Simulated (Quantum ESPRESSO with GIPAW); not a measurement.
# LiAlSi₂O₆: what parts the ¹⁷O shieldings of O(1) and O(2)

LiAlSi₂O₆ (space group C222, No. 21). Shieldings were computed by the GIPAW method with PBEsol in Quantum ESPRESSO, after the atoms had been relaxed in the given cell. The method adds up four parts: the currents of the core electrons, of the valence electrons as smooth waves, and two corrections for what these waves miss close to the nucleus, one diamagnetic and one paramagnetic.

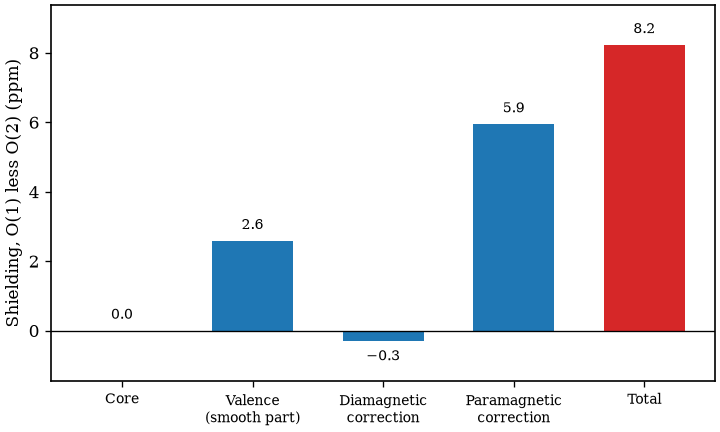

```
site                       neighbours   core  valence  diamagnetic corr. paramagnetic corr. shielding (ppm)
O(2)  the bridge Si–O–Si (angle 166°)  270.5     59.8               18.6              −139.7            209.2
O(1)  the bridge Al–O–Si (angle 143°)  270.5     62.4               18.3              −133.8            217.4
```

O(1) is shielded by 8.2 ppm more than O(2). Most of this, 5.9 ppm, comes from the paramagnetic correction. The core, though it shields strongly, is taken from the free atom and drops out of the difference. The paramagnetic part depends on how easily the field mixes filled with empty states around the atom, which is where neighbours and bonds tell. NMR of LiAlSi₂O₆ has been measured on another structure (C2/c).

Measured cost of this study's runs, whether or not they are used above (PBEsol, LiAlSi2O6, 10 atoms, k-mesh 4×4×3, cutoff 55 Ry), all on 4 MPI ranks of Arm Neoverse V2, shared host:

| program | run | wall time |
| --- | --- | --- |
| Quantum ESPRESSO's pw.x | SCF | 72 s |
| Quantum ESPRESSO's gipaw.x | NMR shieldings | 6.5 min |

Each time is that of one step. Some steps read the files of earlier runs, which need not all be listed here.

[This study's Quantum ESPRESSO runs used a patched development version (8.0dev).]
